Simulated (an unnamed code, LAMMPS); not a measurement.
## Amorphous polyethylene (as short chains C10H22) at 500 K (96 atoms): a reference run and its variants

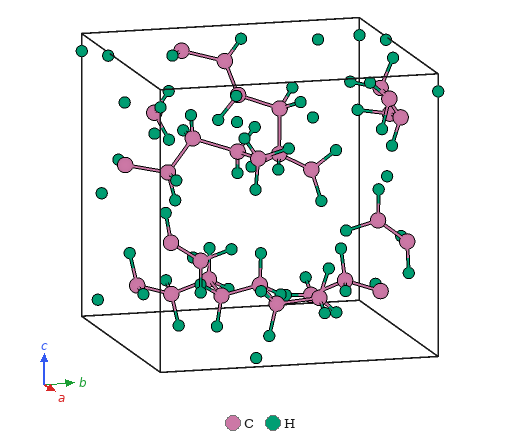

The cell (carbon pink, hydrogen teal). Bonds to atoms that aren't drawn are left out. Some periodic images of atoms are drawn too.

Density of this cell: 0.727 g/cm³. The cell holds 96 atoms: 30 C and 66 H. Cell: a = 9.916 Å, b = 9.916 Å, c = 9.916 Å, α = 90.0°, β = 90.0°, γ = 90.0°. 3 polyethylene chains of 4 units with methyl end groups placed at random, at 0.727 g/cm³; overlaps pushed apart, then 20 ps at 800 K with MMFF94 bonds, angles, torsions, charges and radii (Halgren, J. Comput. Chem. 17, 490 (1996)) in harmonic and 12-6 forms. Snapshot after 30 ps at 500 K and fixed volume.

Geometry: as in the input.

Reference run: Kohn-Sham DFT, PBE+D4, PAW (set soft_2), plane waves (unnamed code), cutoff 420 eV, Γ point, fixed occupations.

| Item | Value |
| --- | --- |
| r.m.s. force component | 1.04 eV/Å |
| pressure | 2.665 GPa |
| gap (highest filled to lowest empty level) | 5.721 eV |
| SCF cycles | 8 |
| time | 7.6 s on 4 threads of Arm Neoverse V2, shared host |

In doubt: a hybrid run on one k-point (in some of the runs), which bears on gaps, levels and energies.

**Question.** The same geometry is run again with each of these changes. How far do the results move, and how long does each run take?
- functional HSE06+D4
- k-mesh 2×2×2
- functional r2SCAN+D4 (500 eV)
- norm-conserving potentials (1116 eV)
- support functions high
- accuracy high
- cutoff 500 eV
- functional PBE0+D4
- repeat of the reference

Differences are against the plane-wave reference (Kohn-Sham DFT, PBE+D4, PAW (set soft_2), plane waves), whose r.m.s. force component is 1.04 eV/Å. Energies are set beside the reference only for runs with its functional, potentials and electron count. The program adds a Pulay correction for the finite basis to its stress, so pressure follows the cutoff otherwise than in a code without one. Times are for 4 threads of Arm Neoverse V2, shared host. The reference's time includes grids, which some other runs skip.

```
                                 run  Δ force, r.m.s. (meV/Å)  share of r.m.s. force (%)  Δ energy (meV/atom)  Δ pressure (GPa)  Δ gap (eV)  cycles     time  host memory (GiB)
                           reference                        -                          -                    -                 -           -       8    7.6 s               0.91
                 functional HSE06+D4                      128                       12.3                    -             -1.63        1.29      14     58 s                1.7
                        k-mesh 2×2×2                     11.1                       1.07                0.302            0.0048     -0.0174       8     41 s                3.9
       functional r2SCAN+D4 (500 eV)                      125                       12.0                    -             -1.28       0.549       8     21 s                2.3
norm-conserving potentials (1116 eV)                     6.91                      0.664                    -           -0.0373      0.0026      10     24 s                2.8
              support functions high                     5.87                      0.564                -3.25           -0.0362     -2.0e-4      26  2.9 min                2.7
                       accuracy high                    0.022                     0.0021                    0           -1.0e-4           0      10    8.1 s               0.99
                       cutoff 500 eV                     4.73                      0.455                -2.23           -0.0215           0       8    8.2 s                1.1
                  functional PBE0+D4                      130                       12.5                    -             -1.67        2.05      14     56 s                1.7
             repeat of the reference                    0.001                     1.0e-4                    0                 0           0       8    6.8 s               0.91
```

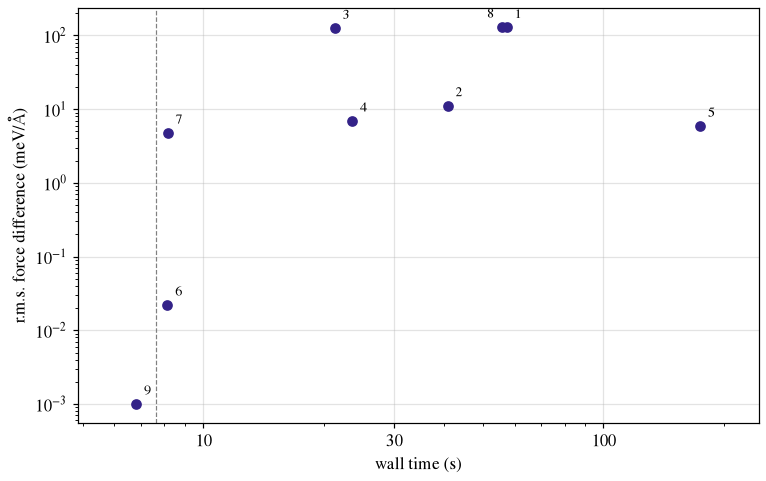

Force difference from the reference against wall time; the dashed line marks the reference's time. Points: 1 functional HSE06+D4; 2 k-mesh 2×2×2; 3 functional r2SCAN+D4 (500 eV); 4 norm-conserving potentials (1116 eV); 5 support functions high; 6 accuracy high; 7 cutoff 500 eV; 8 functional PBE0+D4; 9 repeat of the reference.

Among the changes of functional, dispersion, potentials or spin set against this reference that can be judged, functional r2SCAN+D4 (500 eV) moves the forces most, by 125 meV/Å r.m.s. (12 %). Left aside here: functional HSE06+D4 (128 meV/Å) and functional PBE0+D4 (130 meV/Å). Among numerical settings the force difference runs from 0.022 meV/Å (accuracy high) to 11 meV/Å (k-mesh 2×2×2). The tighter setting k-mesh 2×2×2 moves forces by 1.1 %, so the reference isn't converged in that respect. At 96 atoms the run with support functions high takes roughly 23 times the time of plane waves (whose run also made extra analyses, so the like-for-like ratio is larger), in 26 SCF cycles against 8. Differences between support functions and plane waves include what basis error the plane-wave run still has. The gap changes by +1.29 eV with HSE06 (besides, the parameters of the dispersion term change with the functional). 

[Logs are printed without paths, hosts, clocks, repeated set-up lines and the standing remarks that a program may print on its own settings, such as how far it seeks lower states.]

[Hosts, paths, dates, database ids (printed as entryN), source tags and the programs' standing remarks are cut or masked in the printed files.]

[The MMFF94 radii named for the starting cell were scaled by 0.96; in molecules described by MMFF94, hydrogen bound to N, O or S took a small fixed 12-6 site in their place.]
